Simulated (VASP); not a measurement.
# Density of states of SbAs

SbAs in the trigonal space group R3m; a = 4.069 Å and c = 10.474 Å. A PBEsol calculation by VASP (10 × 10 × 10 k-points). The cell was relaxed with PBEsol. Zero is the Fermi level.

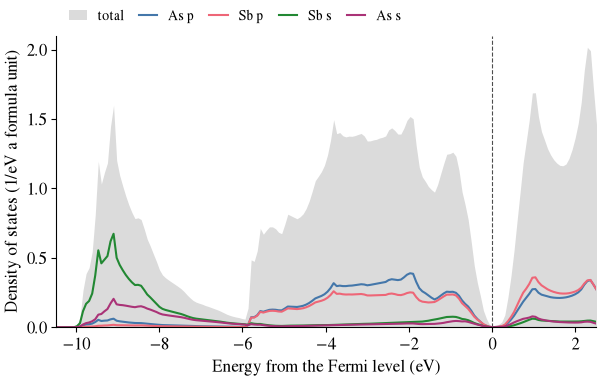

At the Fermi level there are 0.0022 states per eV and formula unit. That is little: over the 2 eV below, the mean is 0.90, so the Fermi level sits in a dip. The filled states reach without a break from zero down to about −10.0 eV and hold 8 electrons a formula unit. The run's other 2 electrons a formula unit lie deeper. What lies between the atoms' spheres is in the total alone. No spin–orbit coupling is included, which for Sb changes the states noticeably.

Run time: 36 s on 2 MPI ranks of AMD EPYC 7R43 (Zen 3), shared host (VASP, SCF and DOS, PBEsol, SbAs, 2 atoms, k-mesh 10×10×10, cutoff 400 eV).
